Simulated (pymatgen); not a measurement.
# Cu₂Sb: X-ray and neutron lines compared

Cu₂Sb, tetragonal, space group P4/nmm (No. 129), with a = 4.001 Å and c = 6.104 Å. Both patterns were computed from this one structure by kinematic theory, for Co Kα₁ radiation (1.7890 Å) and neutrons of 1.909 Å (nuclear scattering alone). The axis Q = 4π sin θ/λ doesn’t depend on the wavelength, so lines of the same planes stand at the same place.

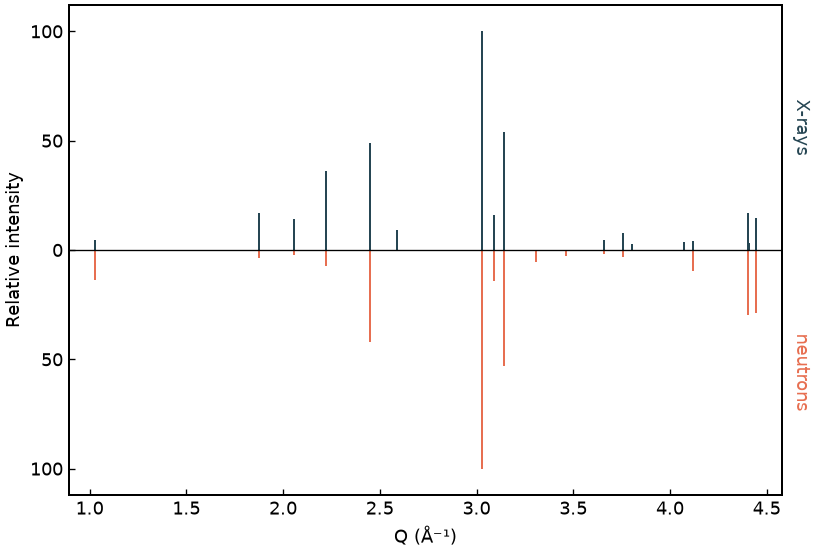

(112), at d = 2.075 Å, is the strongest line with both in the range shown. (110) goes from 36 % with X-rays to 7 % with neutrons. X-rays scatter from electrons, so Sb with 51 of them outweighs Cu with 29, and the atoms' scattering falls off towards high Q. Neutrons scatter from nuclei, without such a fall-off, and with scattering lengths that have nothing to do with the number of electrons: 5.6 fm for Sb and 7.7 fm for Cu. The X-ray pattern was computed with B factors of 1.1 to 1.2 Å², the neutron pattern with B factors of 0.7 to 0.8 Å². Both patterns are scaled to their strongest line in the range shown; lines under about 1 % are missing.

Run times and hardware (pymatgen, Cu2Sb), all on 1 thread of Arm Neoverse V1, shared host:

| run | wall time |
| --- | --- |
| X-ray powder pattern | 1.7 s |
| neutron powder pattern | 1.7 s |
